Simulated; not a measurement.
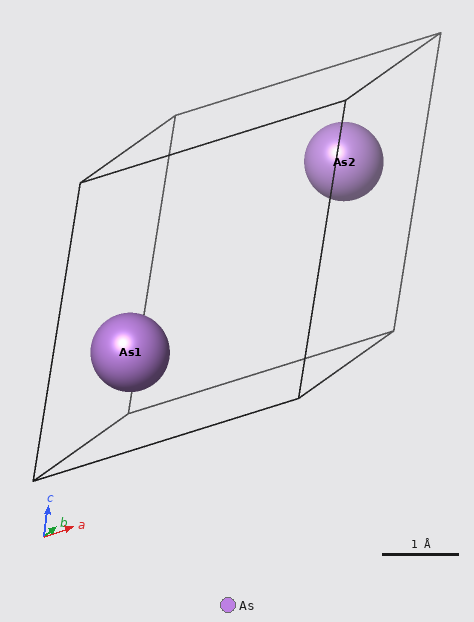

The structure (ball-and-stick view of the reduced cell, seen slightly off an axis; atoms are numbered from 1 in the order of the input). An atom can appear more than once, as a periodic image.

## Single-point calculation, with input and output: As

System: As (P-1, 2 atoms in the cell).
Method: DFT PBE, scalar-relativistic, plane waves, PAW, no spin polarisation.

The structure derives from an entry of the Crystallography Open Database. It belongs to a series of runs on one base structure; here: strain -0.0200 x Voigt [0, 0, 0, 0, 0, 1], atoms carried along. Figures and captions count atoms from 1; the log counts them from 0 in places.

## Log
```
Engine: dft, aarch64-unknown-linux-gnu
Pseudopotentials: kind: paw
Pseudopotential: As, paw, valence charge 15, recommended cutoff 420 eV (normal), As.paw
Functional definition: PBE
  parameter kappa = 0.804
  parameter beta = 0.06672455060314922
  exchange = pbe_x(kappa = kappa, mu = beta*pi^2/3)
  correlation = pbe_c(beta = beta)
Crystal: 2 atoms, lattice volume = 42.662 Å³
Basis set: ecut = 420 eV, 839 PW (Γ), exchange–correlation on 60×60×60 points (8 copies of the dense FFT grid, shifted against one another)
Bands: 19, of which v1, the nominal top of the filled ones, is band 15 counted from 1 (14 counted from 0)
Symmetry: 2 space group operations
Space group: P-1 (ITA 2), of the structure as read, at distance tolerance 3.5e-5 Å
k-points: 2920 of 5832
Non-local potential: As, projectors of the file, l = 0: 2, l = 1: 2, l = 2: 3, l = 3: 1
PAW form: soft (Blöchl's): semilocal exchange-correlation on the pseudo side does not see the compensation charge
PAW one-centre angular grid: As, 590 points (default); XC on 64 Gauss nodes
Initial density: superposition of atomic densities (neutral atoms: chi_scale 0, normalization atom), corrected by the library's trained network
Initial wavefunctions: pseudopotential atomic-orbital guess
Functional: x = pbe(κ = 0.804, μ = 0.2195149727645171), c = pbe(β = 0.06672455060314922)
SCF iter   1: F=—  HF=-9712.246466 eV  |F-HF|=—  |Δ(HF+E_count)|=         —  Δρ=1.55e-3  dr2=8.74e-4  ethr=1.77e-3  ⟨swp⟩=5.1  Hψ=256346  notcnv=0
preconditioner: auto → Kerker (q_TF=auto, 2.573 Å⁻¹)  [metal: Δε(μ)=0.003 eV  Ē_g=10.268 eV  σ=0.150 eV  W_gap=0.01  n_scr=14 (ndim 8)  ℏωp=18.0 eV  f_vac=0.006  D(μ)=0.23/eV (n_scr^D=0)]
SCF iter   2: F=—  HF=-9712.246343 eV  |F-HF|=—  |Δ(HF+E_count)|=   1.23e-4  Δρ=9.32e-4  dr2=3.01e-4  ethr=2.91e-6  ⟨swp⟩=2.1  Hψ=111739  notcnv=0
SCF iter   3: F=—  HF=-9712.246461 eV  |F-HF|=—  |Δ(HF+E_count)|=   1.18e-4  Δρ=2.82e-4  dr2=3.93e-5  ethr=1.00e-6  ⟨swp⟩=2.0  Hψ=99316  notcnv=0
SCF iter   4: F=—  HF=-9712.246450 eV  |F-HF|=—  |Δ(HF+E_count)|=   1.16e-5  Δρ=1.16e-4  dr2=6.48e-6  ethr=1.31e-7  ⟨swp⟩=2.0  Hψ=99319  notcnv=0
SCF iter   5: F=—  HF=-9712.246449 eV  |F-HF|=—  |Δ(HF+E_count)|=   8.80e-7  Δρ=3.85e-5  dr2=7.97e-7  ethr=2.16e-8  ⟨swp⟩=2.0  Hψ=99317  notcnv=0
SCF iter   6: F=—  HF=-9712.246448 eV  |F-HF|=—  |Δ(HF+E_count)|=   7.56e-7  Δρ=1.58e-5  dr2=1.45e-7  ethr=2.66e-9  ⟨swp⟩=2.0  Hψ=99313  notcnv=0
SCF iter   7: F=-9712.246448 eV  HF=-9712.246448 eV  |F-HF|=4.49e-9  |Δ(HF+E_count)|=   3.49e-8  Δρ=3.98e-6  dr2=9.92e-9  ethr=3.33e-10  ⟨swp⟩=4.7  Hψ=219246  notcnv=0
SCF 1 converged in 7 iterations: F = -9712.246448 eV  dr2 = 9.92e-9
  greatest PAW one-centre occupation: 0.999 electrons in one spin orbital (limit 2), on the As atom at site 1 (counted from 0), in its partial waves of l = 2
SCF converged after 7 iterations
Free energy (F): -9712.246448 eV
Harris-Foulkes:  -9712.246448 eV  (|F-HF|=4.49e-9)
Internal energy: -9712.243801 eV  (E = F + TS)
E sigma→0 (E₀):  -9712.245124 eV
Entropy (-TS):   -0.002648 eV (-1.324 meV/atom)
Fermi energy:    10.982349 eV
--- Per-component energies (eV) ---
  E_band       = -462.775153
  E_kinetic    = 205.484739
  E_local      = -3315.993260  (includes V_loc(G=0)·N_el)
  E_nonlocal   = -1341.409181
  E_hartree    = 1840.962663
  E_xc         = -158.782305
  E_vxc        = -158.857839  (∫ρ·V_xc dr)
  E_paw        = -3669.128095  (= ΣΔE_a)
  E_vpaw       = 466.072523  (= ΣTr[D̂ρ^β])
  E_aug_tail   = 0.000016  (compensation charges beyond the density's cutoff)
  E_ewald      = -3273.378377
  E_smearing   = -0.002648  (= −TS)
  E_closure    = 0.000000  (closes the sum)
  Σ components = -9712.246448   (vs F -9712.246448, Δ=0.00e0)
--- Forces (eV/Å), atoms counted from 1 ---
  atom   1  As    -0.04865622    -0.00787332     0.20995061
  atom   2  As     0.04865622     0.00787332    -0.20995061
  max |Σ_I F_I| component: 0.00e0 eV/Å
--- Stress (GPa, compression-positive) ---
        3.935508       0.959807      -0.744312
        0.959807       3.934665      -0.031711
       -0.744312      -0.031711       3.037571
  P = ⅓ Tr σ = 3.6359 GPa (36.359 kbar)
--- Band table (eV; the first three rows and the last of 2920) ---
  k-point 0: bands = ["-25.4185", "-25.4143", "-25.3730", "-25.3703", "-25.3398", "-25.3033", "-25.3026", "-25.2895", "-25.2604", "-25.2536", "-4.1878", "5.1224", "8.3388", "8.8633", "8.9415", "12.6652", "13.7846", "13.9716", "17.5877"]
  k-point 1: bands = ["-25.4178", "-25.4136", "-25.3725", "-25.3697", "-25.3395", "-25.3037", "-25.3028", "-25.2900", "-25.2610", "-25.2543", "-4.1461", "4.9678", "8.3665", "8.8524", "8.8937", "12.7531", "13.7280", "13.8966", "17.3749"]
  k-point 2: bands = ["-25.4161", "-25.4116", "-25.3712", "-25.3681", "-25.3388", "-25.3049", "-25.3031", "-25.2917", "-25.2628", "-25.2562", "-4.0212", "4.5401", "8.3708", "8.7852", "8.8908", "12.8739", "13.5498", "13.7375", "16.8415"]
  k-point 2919: bands = ["-25.4047", "-25.4009", "-25.3676", "-25.3652", "-25.3345", "-25.3058", "-25.3054", "-25.2937", "-25.2758", "-25.2696", "-2.8168", "0.7719", "9.1319", "9.2206", "10.3288", "11.5208", "11.6939", "12.6909", "19.0496"]
```

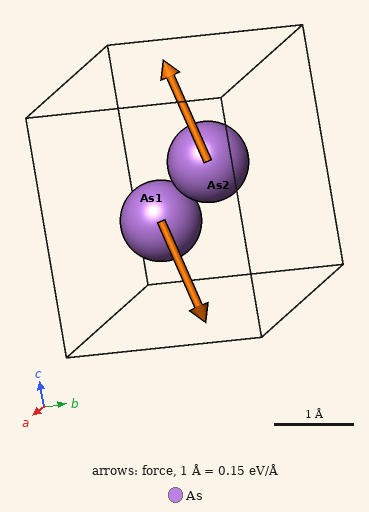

Forces on the atoms as orange arrows (ball-and-stick view of the reduced cell, seen slightly off an axis; atoms are numbered from 1 in the order of the input). The largest act on As1, As2 (0.22 eV/Å). The geometry is not a stationary point of this energy.

This output came from the following input.

## Input file
```yaml
crystal:
  lattice:
    - [1.8688967189, 1.0664763607, 3.48577]
    - [-1.8906021961, 1.1040713499, 3.48577]
    - [0.0217054771, -2.1705477106, 3.48577]
  atoms:
    - { symbol: As, position: [0.22754, 0.22754, 0.22754] }
    - { symbol: As, position: [0.77246, 0.77246, 0.77246] }
basis:
  ecutwfc: 420
kpoints:
  mp_grid: { grid: [18, 18, 18] }
hamiltonian:
  xc: pbe
scf:
  occupations: { method: gaussian, width: 0.15 }
output:
  forces: true
  stress: true
  eigenvalues: true
```

Run as:
```bash
dft run input.yaml --threads 1 --pin off --max-ram 2560MiB --backend cpu --events-out ev --progress --plain --runs-dir out
```

## Summary

```json
{"quantity": "outcome", "value": "converged"}
{"quantity": "space group (tolerance 0.01 Å)", "value": "P-1 (2)"}
{"quantity": "electrons treated", "value": "30"}
{"quantity": "free energy", "value": "−9712.2464 eV"}
{"quantity": "Fermi energy", "value": "10.982 eV"}
{"quantity": "gap on the k-point mesh", "value": "none (metallic)"}
{"quantity": "pressure", "value": "3.64 GPa"}
{"quantity": "largest force (length of the vector)", "value": "0.216 eV/Å"}
{"quantity": "hardware", "value": "1 thread of Arm Neoverse V2, 24 GiB of memory available, shared host"}
{"quantity": "wall time", "value": "1.7 min"}
{"quantity": "peak memory", "value": "1.8 GiB"}
```
